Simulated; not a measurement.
# C3H10FHfNO: single points with varied inputs

Aim: run C3H10FHfNO under a spread of inputs, and see what each costs and gives.

Computed with an electronic-structure code, Gaussian basis. Level: the settings change from run to run.

1 further run of the same task is left out (it didn't finish).

### 1 The relaxed structure

The geometry comes from an earlier relaxation with PBE0-D4 in a triple-zeta def2 set; it is a stationary point, not always the lowest conformer. Hf takes a core potential in def2 sets; no spin-orbit term is included.

SMILES `C[N](C)[Hf]([CH3])([OH])[F]`, 17 atoms, charge 0, spin multiplicity 1.

Atoms are counted from 1 here; the program's logs count them from 0.

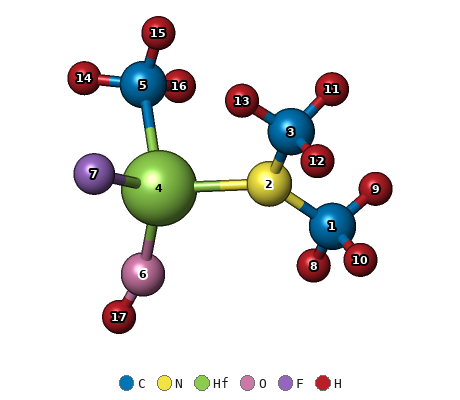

The geometry (carbon blue, nitrogen yellow, hafnium green, oxygen pink, fluorine purple, hydrogen red); atoms are numbered from 1 in the order of the file.

### 2 PBE0/ANO-RCC-VTZP

This run has the search for lower states set to light.

in.yaml reads:

```yaml
crystal:
  periodic: [false, false, false]
  atoms:
    - {symbol: C, position_ang: [0.874566, -1.560425, -1.064954]}
    - {symbol: N, position_ang: [0.655293, -0.217937, -0.588167]}
    - {symbol: C, position_ang: [0.890020, 0.781358, -1.605369]}
    - {symbol: Hf, position_ang: [0.067029, 0.386834, 1.248341]}
    - {symbol: C, position_ang: [-2.089562, 0.893027, 0.984751]}
    - {symbol: O, position_ang: [0.156029, -1.094157, 2.474933]}
    - {symbol: F, position_ang: [0.925267, 2.045823, 1.715236]}
    - {symbol: H, position_ang: [0.697835, -2.287081, -0.268532]}
    - {symbol: H, position_ang: [0.202629, -1.805919, -1.899812]}
    - {symbol: H, position_ang: [1.904981, -1.698848, -1.423402]}
    - {symbol: H, position_ang: [0.213107, 0.654072, -2.461837]}
    - {symbol: H, position_ang: [1.920822, 0.740904, -1.985217]}
    - {symbol: H, position_ang: [0.731185, 1.792122, -1.211956]}
    - {symbol: H, position_ang: [-2.529241, 1.290758, 1.907519]}
    - {symbol: H, position_ang: [-2.231055, 1.650266, 0.204744]}
    - {symbol: H, position_ang: [-2.676794, 0.015007, 0.694672]}
    - {symbol: H, position_ang: [0.287897, -1.585794, 3.279060]}
basis:
  gaussian: {orbitals: ANO-RCC-VTZP}
hamiltonian: {xc: {name: PBE0}}
scf: {lower_state_search: light}
output: {forces: true}
```

Started as:

```console
$ dft run in.yaml --threads 2 --pin off --events-out ev --progress --plain --max-ram 22528MiB --backend cuda --devices 0, --max-vram 18GiB
```

The program printed, cut to the lines that bear on the results:

```text
Functional definition: PBE0
  name "PBE0"
  cite "Adamo & Barone, J. Chem. Phys. 110, 6158 (1999) doi:10.1063/1.478522"
  cite "Perdew, Burke & Ernzerhof, Phys. Rev. Lett. 77, 3865 (1996) doi:10.1103/PhysRevLett.77.3865"
  parent pbe
[...]
3162 factors; their error is unknown
[...]
mean field -419879.09308782 eV, -15430.2720667063 hartree, gradient 3.7e-5 eV, S^2 0.000000; 0 other end points of the search recorded, 0 dependent functions left out
[...]
reference -419879.09316149 eV, -15430.2720694136 hartree; 62, 62 occupied and 362, 362 virtual orbitals, 3162 factors
Total energy: -419879.09316149 eV, -15430.2720694136 hartree
Relativity: scalar
Atom 0 at     0.874566    -1.560425    -1.064954 Å, force     0.010592    -0.079623    -0.014052 eV/Å
Atom 1 at     0.655293    -0.217937    -0.588167 Å, force    -0.114890     0.138766     0.406559 eV/Å
Atom 2 at     0.890020     0.781358    -1.605369 Å, force     0.016261     0.065924    -0.054031 eV/Å
Atom 3 at     0.067029     0.386834     1.248341 Å, force     0.050564    -0.069592    -0.031810 eV/Å
Atom 4 at    -2.089562     0.893027     0.984751 Å, force     0.205573    -0.045376     0.042739 eV/Å
Atom 5 at     0.156029    -1.094157     2.474933 Å, force    -0.014016     0.298219    -0.242175 eV/Å
Atom 6 at     0.925267     2.045823     1.715236 Å, force    -0.187436    -0.373783    -0.094008 eV/Å
Atom 7 at     0.697835    -2.287081    -0.268532 Å, force     0.007220     0.020283    -0.031006 eV/Å
Atom 8 at     0.202629    -1.805919    -1.899812 Å, force     0.020343     0.012085     0.027925 eV/Å
Atom 9 at     1.904981    -1.698848    -1.423402 Å, force    -0.033198     0.009685     0.013976 eV/Å
Atom 10 at     0.213107     0.654072    -2.461837 Å, force     0.021190     0.000114     0.028748 eV/Å
Atom 11 at     1.920822     0.740904    -1.985217 Å, force    -0.033000    -0.002887     0.015349 eV/Å
Atom 12 at     0.731185     1.792122    -1.211956 Å, force     0.007618    -0.034406    -0.018304 eV/Å
Atom 13 at    -2.529241     1.290758     1.907519 Å, force     0.018881    -0.012358    -0.026252 eV/Å
Atom 14 at    -2.231055     1.650266     0.204744 Å, force     0.007861    -0.022167     0.024938 eV/Å
Atom 15 at    -2.676794     0.015007     0.694672 Å, force     0.020512     0.025875     0.010330 eV/Å
Atom 16 at     0.287897    -1.585794     3.279060 Å, force    -0.004077     0.069240    -0.058924 eV/Å
Dipole moment:     0.106144    -0.427251    -0.055232 e Å
```

Run time: 15 s. Hardware: 1 × H100 (card shared with other runs) with 2 threads of AMD EPYC 7R13, shared host; peak host memory 1.9 GiB.

Largest force 0.445 eV/Å, dipole 2.13 D.

### 3 revPBE0/def2-TZVPD

Options: charge +1, multiplicity 2, a grid of angular degree 11, D3(BJ) dispersion, high accuracy.

in.yaml, as its differences from that of step 2:

```diff
@@ -21,5 +21,7 @@
 basis:
-  gaussian: {orbitals: ANO-RCC-VTZP}
-hamiltonian: {xc: {name: PBE0}}
-scf: {lower_state_search: light}
+  gaussian: {orbitals: def2-TZVPD, final_grid: {core_spheres: 5, valence_spheres: 4, degree: 11}}
+total_charge: 1
+magnetization: {spin_polarized: true, initial_magnetization: 1}
+hamiltonian: {xc: {name: revPBE0}, dispersion: d3bj}
+accuracy: high
 output: {forces: true}
```

The command is unchanged.

The program printed, cut to the lines that bear on the results:

```text
Functional definition: revPBE0
  name "revPBE0"
  cite "Zhang & Yang, Phys. Rev. Lett. 80, 890 (1998) doi:10.1103/PhysRevLett.80.890"
  cite "Adamo & Barone, J. Chem. Phys. 110, 6158 (1999) doi:10.1063/1.478522"
  cite "Perdew, Burke & Ernzerhof, Phys. Rev. Lett. 77, 3865 (1996) doi:10.1103/PhysRevLett.77.3865"
[...]
6103 factors; integrals over basis functions are off by at most 1.9e-6 eV
[...]
mean field -10831.48944055 eV, -398.0498950931 hartree, gradient 8.0e-8 eV, S^2 0.757630; 2 other end points of the search recorded, 0 dependent functions left out
[...]
reference -10831.48944972 eV, -398.0498954298 hartree; 32, 31 occupied and 329, 330 virtual orbitals, 6103 factors
Total energy: -10832.24494762 eV, -398.0776594656 hartree
Atom 0 at     0.874566    -1.560425    -1.064954 Å, force    -0.175711    -0.628504     0.509823 eV/Å
[...]
Atom 7 at     0.697835    -2.287081    -0.268532 Å, force    -0.011126     0.040325     0.008503 eV/Å
Atom 8 at     0.202629    -1.805919    -1.899812 Å, force     0.061270     0.298310    -0.007325 eV/Å
Atom 9 at     1.904981    -1.698848    -1.423402 Å, force    -0.062836     0.182017    -0.065024 eV/Å
Atom 10 at     0.213107     0.654072    -2.461837 Å, force     0.001087    -0.229998     0.048830 eV/Å
Atom 11 at     1.920822     0.740904    -1.985217 Å, force    -0.083001    -0.211556     0.081803 eV/Å
Atom 12 at     0.731185     1.792122    -1.211956 Å, force     0.006352    -0.051804    -0.009424 eV/Å
Atom 13 at    -2.529241     1.290758     1.907519 Å, force     0.042893    -0.018700    -0.034891 eV/Å
Atom 14 at    -2.231055     1.650266     0.204744 Å, force     0.224676     0.073950    -0.008499 eV/Å
Atom 15 at    -2.676794     0.015007     0.694672 Å, force     0.049326    -0.160637     0.070187 eV/Å
Atom 16 at     0.287897    -1.585794     3.279060 Å, force     0.014045    -0.096507     0.234929 eV/Å
Dipole moment:     0.305929    -0.775186    -1.226356 e Å
```

Wall time 17 s (1 × H100 (card shared with other runs) with 2 threads of AMD EPYC 7R13, shared host); peak host memory 1.5 GiB.

Largest force 4.244 eV/Å, ⟨S²⟩ 0.758.

### 4 CAM-B3LYP/def2-TZVP

This run has a point charge of 0.50 e beside it, high accuracy.

in.yaml, as its differences from that of step 3:

```diff
@@ -21,7 +21,4 @@
 basis:
-  gaussian: {orbitals: def2-TZVPD, final_grid: {core_spheres: 5, valence_spheres: 4, degree: 11}}
-total_charge: 1
-magnetization: {spin_polarized: true, initial_magnetization: 1}
-hamiltonian: {xc: {name: revPBE0}, dispersion: d3bj}
+  gaussian: {orbitals: def2-TZVP, point_charges: [{charge: 0.50, position_ang: [5.099, 0.604, -0.940]}]}
+hamiltonian: {xc: {name: CAM-B3LYP}}
 accuracy: high
-output: {forces: true}
```

Launched as before.

The program printed, cut to the lines that bear on the results:

```text
Functional definition: CAM-B3LYP
  name "CAM-B3LYP"
  cite "Yanai, Tew & Handy, Chem. Phys. Lett. 393, 51 (2004) doi:10.1016/j.cplett.2004.06.011"
  cite "Iikura, Tsuneda, Yanai & Hirao, J. Chem. Phys. 115, 3540 (2001) doi:10.1063/1.1383587"
  cite "Becke, Phys. Rev. A 38, 3098 (1988) doi:10.1103/PhysRevA.38.3098"
  cite "Lee, Yang & Parr, Phys. Rev. B 37, 785 (1988) doi:10.1103/PhysRevB.37.785"
  cite "Vosko, Wilk & Nusair, Can. J. Phys. 58, 1200 (1980) doi:10.1139/p80-159"
[...]
  # Exact exchange under (alpha + beta erf(omega r))/r, Becke's under what is left of 1/r.
[...]
5391 factors; integrals over basis functions are off by at most 7.0e-6 eV
785 factors; integrals over basis functions are off by at most 1.1e-7 eV
[...]
mean field -10839.07058716 eV, -398.3284970922 hartree, gradient 2.2e-8 eV, S^2 0.000000; 0 other end points of the search recorded, 0 dependent functions left out
reference -10839.07061529 eV, -398.3284981258 hartree; 32, 32 occupied and 254, 254 virtual orbitals, 5391 factors
Total energy: -10839.07061529 eV, -398.3284981258 hartree
```

It took 12 s on 1 × H100 (card shared with other runs) with 2 threads of AMD EPYC 7R13, shared host; peak host memory 1.4 GiB.

### 5 HSE06/def2-TZVPP

Options: density fitting with def2-universal-jkfit.

in.yaml, as its differences from that of step 4:

```diff
@@ -21,4 +21,3 @@
 basis:
-  gaussian: {orbitals: def2-TZVP, point_charges: [{charge: 0.50, position_ang: [5.099, 0.604, -0.940]}]}
-hamiltonian: {xc: {name: CAM-B3LYP}}
-accuracy: high
+  gaussian: {orbitals: def2-TZVPP, fitting: {mean_field: def2-universal-jkfit}}
+hamiltonian: {xc: {name: HSE06}}
```

Launched as before.

The program printed, cut to the lines that bear on the results:

```text
Functional definition: HSE06
  name "HSE06"
  cite "Heyd, Scuseria & Ernzerhof, J. Chem. Phys. 118, 8207 (2003) doi:10.1063/1.1564060"
  cite "Krukau, Vydrov, Izmaylov & Scuseria, J. Chem. Phys. 125, 224106 (2006) doi:10.1063/1.2404663"
  cite "Heyd & Scuseria, J. Chem. Phys. 120, 7274 (2004) doi:10.1063/1.1668634"
  cite "Ernzerhof & Perdew, J. Chem. Phys. 109, 3313 (1998) doi:10.1063/1.476928"
  cite "Perdew, Burke & Ernzerhof, Phys. Rev. Lett. 77, 3865 (1996) doi:10.1103/PhysRevLett.77.3865"
  parent pbe
[...]
  # The whole range is PBE's own exchange, as in plane waves. The composition of these papers is wPBEh.
[...]
863 factors; integrals over basis functions are off by at most 1.6e0 eV
863 factors; integrals over basis functions are off by at most 2.2e-7 eV
[...]
mean field -10832.69688073 eV, -398.0942677012 hartree, gradient 2.9e-5 eV, S^2 0.000000; 0 other end points of the search recorded, 0 dependent functions left out
reference -10832.69693873 eV, -398.0942698325 hartree; 32, 32 occupied and 350, 350 virtual orbitals, 863 factors
Total energy: -10832.69693873 eV, -398.0942698325 hartree
```

Run time: 3.9 s. Hardware: 1 × H100 (card shared with other runs) with 2 threads of AMD EPYC 7R13, shared host; peak host memory 0.86 GiB.

### 6 r2SCAN/ANO-RCC-VTZP

in.yaml, as its differences from that of step 5:

```diff
@@ -21,3 +21,4 @@
 basis:
-  gaussian: {orbitals: def2-TZVPP, fitting: {mean_field: def2-universal-jkfit}}
-hamiltonian: {xc: {name: HSE06}}
+  gaussian: {orbitals: ANO-RCC-VTZP}
+hamiltonian: {xc: {name: r2SCAN}}
+output: {forces: true}
```

Launched as before.

The program printed, cut to the lines that bear on the results:

```text
Functional definition: r2SCAN
  name "r2SCAN"
  cite "Furness, Kaplan, Ning, Perdew & Sun, J. Phys. Chem. Lett. 11, 8208 (2020) doi:10.1021/acs.jpclett.0c02405"
  cite "Furness, Kaplan, Ning, Perdew & Sun, J. Phys. Chem. Lett. 11, 9248 (2020) doi:10.1021/acs.jpclett.0c03077"
  parent r2scan
[...]
2840 factors; their error is unknown
[...]
mean field -419893.84716245 eV, -15430.8142689479 hartree, gradient 1.2e-5 eV, S^2 0.000000; 0 other end points of the search recorded, 0 dependent functions left out
[...]
reference -419893.84719754 eV, -15430.8142702376 hartree; 62, 62 occupied and 362, 362 virtual orbitals, 2840 factors
Total energy: -419893.84719754 eV, -15430.8142702376 hartree
Relativity: scalar
Atom 0 at     0.874566    -1.560425    -1.064954 Å, force     0.034945    -0.258116    -0.056611 eV/Å
[...]
Atom 7 at     0.697835    -2.287081    -0.268532 Å, force     0.002828     0.029959    -0.020903 eV/Å
Atom 8 at     0.202629    -1.805919    -1.899812 Å, force     0.008861     0.015248     0.008050 eV/Å
Atom 9 at     1.904981    -1.698848    -1.423402 Å, force    -0.011981     0.013274     0.001722 eV/Å
Atom 10 at     0.213107     0.654072    -2.461837 Å, force     0.006964    -0.009940     0.012743 eV/Å
Atom 11 at     1.920822     0.740904    -1.985217 Å, force    -0.011154    -0.010842     0.008121 eV/Å
Atom 12 at     0.731185     1.792122    -1.211956 Å, force    -0.001537    -0.032400     0.005197 eV/Å
Atom 13 at    -2.529241     1.290758     1.907519 Å, force     0.019102    -0.011039    -0.020407 eV/Å
Atom 14 at    -2.231055     1.650266     0.204744 Å, force     0.005811    -0.019579     0.018524 eV/Å
Atom 15 at    -2.676794     0.015007     0.694672 Å, force     0.018041     0.024376     0.007778 eV/Å
Atom 16 at     0.287897    -1.585794     3.279060 Å, force     0.016160     0.005599     0.053032 eV/Å
Dipole moment:     0.108707    -0.425933    -0.058935 e Å
```

Wall time 20 s (1 × H100 (card shared with other runs) with 2 threads of AMD EPYC 7R13, shared host); peak host memory 1.4 GiB.

Largest force 0.656 eV/Å, dipole 2.13 D.

(Continued in part 2 of 2.)
